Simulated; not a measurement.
# Structure of NbPO₅

NbPO₅, tetragonal, space group P4/nmm (No. 129); a = 6.448 Å and c = 4.072 Å. This is the relaxed structure, by PBEsol.

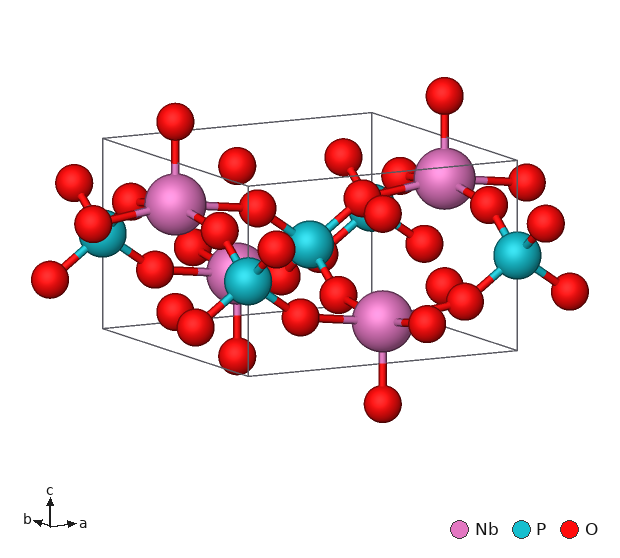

The frame is the conventional cell. Atoms beyond the cell are drawn where they complete the neighbours of those inside.

**How many O atoms surround each Nb, and how are they arranged?** Five O, at the corners of a distorted square pyramid, one at 1.77 Å and four at 1.98 Å.

**How many O atoms surround each P, and how are they arranged?** Four O, at the corners of a regular tetrahedron, 1.54 Å away.

The structure is taken as given: this run doesn't tell whether it is the form that the compound takes at room conditions.

Measured cost: 73 s on 4 threads of Arm Neoverse V2, shared host (cell relaxation, PBEsol, NbPO5, 14 atoms, k-mesh 5×5×7, cutoff 420 eV).
